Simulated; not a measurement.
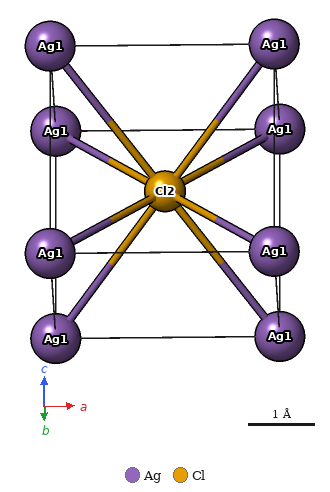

Figure 1. The input geometry (ball-and-stick view of the cell of the calculation, seen at an oblique angle; atoms are numbered from 1 in the order of the input).

**Density-of-states calculation of AgCl**

The run: density-of-states calculation of AgCl (Pm-3m, 2 atoms in the cell). Method and program: DFT PBE+D3(BJ)+ATM+U, scalar-relativistic, plane waves, norm-conserving potentials, Ueff = 0.56 eV on Ag d, no spin polarisation.

The structure derives from a Materials Project entry. It belongs to a series of runs on one base structure; here: as before, with the keys of group ecut set back to the reference's. Figures and captions count atoms from 1; the log counts them from 0 in places.

Input file
```yaml
crystal:
  lattice:
    - [3.433973, 0.0, 0.0]
    - [0.0, 3.433973, 0.0]
    - [0.0, 0.0, 3.433973]
  atoms:
    - { symbol: Ag, position: [0.0, 0.0, 0.0] }
    - { symbol: Cl, position: [0.5, 0.5, 0.5] }
basis:
  precision: f64
kpoints:
  mp_grid: { grid: [8, 8, 8] }
hamiltonian:
  xc: pbe
  hubbard: { sites: [{ species: Ag, l: d, u_eff: 0.56 }], projectors: atomic }
  dispersion: d3bjatm
  pseudopotentials: { kind: nc }
scf:
  occupations: { method: gaussian, width: 0.1 }
  max_iter: 89
output:
  forces: true
  stress: true
  eigenvalues: true
  dos: { method: smearing }
```

Hardware: 1 thread of an x86-64 CPU, shared host.

Run as:
```bash
dft run input.yaml --threads 1 --pin off --max-ram 1331MiB --backend cpu --events-out ev --progress --plain --runs-dir out
```

Output
```
Engine: dft, x86_64-unknown-linux-gnu
Pseudopotentials: kind: nc
Pseudopotential: Ag, nc, valence charge 19, recommended cutoff 960 eV (normal), Ag.nc.paw
Pseudopotential: Cl, nc, valence charge 7, recommended cutoff 789.130201 eV (normal), Cl.nc.paw (PseudoDojo's, or run here from an input of PseudoDojo's: the run reads no file of this project's for it)
Functional definition: PBE
  parameter kappa = 0.804
  parameter beta = 0.06672455060314922
  exchange = pbe_x(kappa = kappa, mu = beta*pi^2/3)
  correlation = pbe_c(beta = beta)
Crystal: 2 atoms, lattice volume = 40.494 Å³
Basis set: ecut = 960 eV, 2777 PW (Γ), exchange–correlation on 72×72×72 points (8 copies of the dense FFT grid, shifted against one another)
Bands: 17, of which v1, the nominal top of the filled ones, is band 13 counted from 1 (12 counted from 0)
Symmetry: 48 space group operations
Space group: Pm-3m (ITA 221), of the structure as read, at distance tolerance 3.4e-5 Å
k-points: 35 of 512
Non-local potential: Ag, projectors of the file, l = 0: 2, l = 1: 2, l = 2: 2, l = 3: 1
Non-local potential: Cl, projectors of the file, l = 0: 2, l = 1: 2, l = 2: 2
Initial density: superposition of atomic densities (chi_scale 0.1, normalization cell, long waves kept (reshape's long-wave potential 0.00 eV rms))
Initial wavefunctions: pseudopotential atomic-orbital guess
Functional: x = pbe(κ = 0.804, μ = 0.2195149727645171), c = pbe(β = 0.06672455060314922)
SCF iter   1: F=—  HF=-4663.062664 eV  |F-HF|=—  |Δ(HF+E_count)|=         —  Δρ=6.56e-2  dr2=1.92e0  ethr=3.10e-3  ⟨swp⟩=6.4  Hψ=3266  notcnv=0
preconditioner: auto → none  [insulator: Δε(μ)=0.169 eV  Ē_g=11.778 eV  σ=0.100 eV  W_gap=0.68  n_scr=6 (ndim 8)  ℏωp=24.8 eV  f_vac=0.000  D(μ)=0.06/eV (n_scr^D=0)  ε∞_Penn≈5.4]
SCF iter   2: F=—  HF=-4662.563534 eV  |F-HF|=—  |Δ(HF+E_count)|=   4.99e-1  Δρ=3.12e-2  dr2=3.95e-1  ethr=3.10e-3  ⟨swp⟩=3.0  Hψ=1654  notcnv=0
SCF iter   3: F=—  HF=-4662.442814 eV  |F-HF|=—  |Δ(HF+E_count)|=   1.21e-1  Δρ=5.66e-3  dr2=4.62e-3  ethr=1.52e-3  ⟨swp⟩=3.4  Hψ=1394  notcnv=0
SCF iter   4: F=—  HF=-4662.443229 eV  |F-HF|=—  |Δ(HF+E_count)|=   4.16e-4  Δρ=2.92e-3  dr2=2.88e-3  ethr=1.78e-5  ⟨swp⟩=2.2  Hψ=1031  notcnv=0
SCF iter   5: F=—  HF=-4662.442368 eV  |F-HF|=—  |Δ(HF+E_count)|=   8.61e-4  Δρ=9.71e-4  dr2=3.21e-4  ethr=1.11e-5  ⟨swp⟩=2.9  Hψ=1115  notcnv=0
SCF iter   6: F=—  HF=-4662.442266 eV  |F-HF|=—  |Δ(HF+E_count)|=   1.02e-4  Δρ=7.46e-5  dr2=1.41e-6  ethr=1.23e-6  ⟨swp⟩=2.2  Hψ=889  notcnv=0
SCF iter   7: F=-4662.442266 eV  HF=-4662.442266 eV  |F-HF|=1.42e-8  |Δ(HF+E_count)|=   1.71e-7  Δρ=1.43e-5  dr2=2.86e-8  ethr=3.85e-10  ⟨swp⟩=7.6  Hψ=3301  notcnv=0
SCF 1 converged in 7 iterations: F = -4662.442266 eV  dr2 = 2.86e-8
SCF converged after 7 iterations
Free energy (F): -4662.442266 eV
Harris-Foulkes:  -4662.442266 eV  (|F-HF|=1.42e-8)
Internal energy: -4662.442266 eV  (E = F + TS)
E sigma→0 (E₀):  -4662.442266 eV
Entropy (-TS):   -0.000000 eV (-0.000 meV/atom)
Fermi energy:    8.724156 eV
--- Per-component energies (eV) ---
  E_band       = -343.138867
  E_kinetic    = 1575.586394
  E_local      = -3949.268556  (includes V_loc(G=0)·N_el)
  E_nonlocal   = 35.162303
  E_hartree    = 1316.485455
  E_xc         = -753.511663
  E_vxc        = -634.819984  (∫ρ·V_xc dr)
  E_hubbard    = 0.007572  (on-site DFT+U / exact-exchange correction)
  E_vhub       = -2.777271  (the Hubbard potential's part of the band-sum identity)
  E_ewald      = -2886.256214
  E_disp       = -0.647556  (pairwise vdW)
  E_smearing   = -0.000000  (= −TS)
  E_closure    = -0.000000  (closes the sum)
  Σ components = -4662.442266   (vs F -4662.442266, Δ=0.00e0)
--- Forces (eV/Å), atoms counted from 1 ---
  atom   1  Ag    -0.00000000     0.00000000     0.00000000
  atom   2  Cl     0.00000000    -0.00000000     0.00000000
  max |Σ_I F_I| component: 6.25e-30 eV/Å
--- Stress (GPa, compression-positive) ---
       -2.374489      -0.000000       0.000000
        0.000000      -2.374489       0.000000
        0.000000       0.000000      -2.374489
  P = ⅓ Tr σ = -2.3745 GPa (-23.745 kbar)
--- Band table (eV; the first three rows and the last of 35) ---
  k-point 0: bands = ["-81.1070", "-44.6216", "-44.6216", "-44.6216", "-6.1170", "5.4548", "5.4548", "6.4237", "6.4237", "6.4237", "6.9515", "6.9515", "6.9515", "9.0323", "17.7869", "17.7869", "22.1289"]
  k-point 1: bands = ["-81.1069", "-44.6230", "-44.6215", "-44.6215", "-6.0548", "5.3123", "5.4761", "6.1186", "6.1186", "6.4311", "6.4566", "7.3100", "7.3100", "9.7649", "17.7837", "17.8141", "21.1717"]
  k-point 2: bands = ["-81.1069", "-44.6265", "-44.6212", "-44.6212", "-5.8969", "4.5141", "5.5280", "5.7437", "5.7437", "6.4059", "6.4491", "7.8242", "7.8242", "10.9479", "17.0514", "17.7748", "19.7759"]
  k-point 34: bands = ["-81.1059", "-44.6297", "-44.6297", "-44.6297", "-4.9904", "3.9823", "3.9823", "3.9823", "6.7462", "6.7462", "8.1742", "8.1742", "8.1742", "13.2438", "13.2438", "13.2438", "15.2226"]
Occupation matrices written to [file]
```

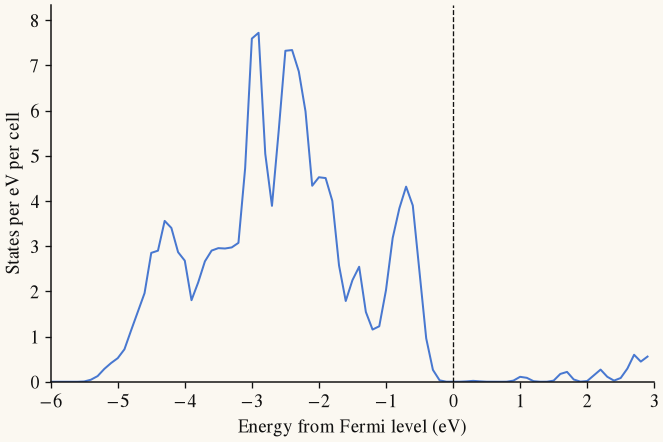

Figure 2. Density of states, with energies from the Fermi level. There is a gap of 0.64 eV on the k-point mesh.

Results in brief

| quantity | value |
| --- | --- |
| outcome | converged |
| space group (tolerance 0.01 Å) | Pm-3m (221) |
| electrons treated | 26 |
| free energy | −4662.4423 eV |
| Fermi energy | 8.724 eV |
| gap on the k-point mesh | 0.64 eV |
| pressure | −2.37 GPa |
| largest force (length of the vector) | under 0.001 eV/Å |
| wall time | 9.5 s |
| peak memory | 0.38 GiB |

Remarks

The electronic state found may not be the lowest one.
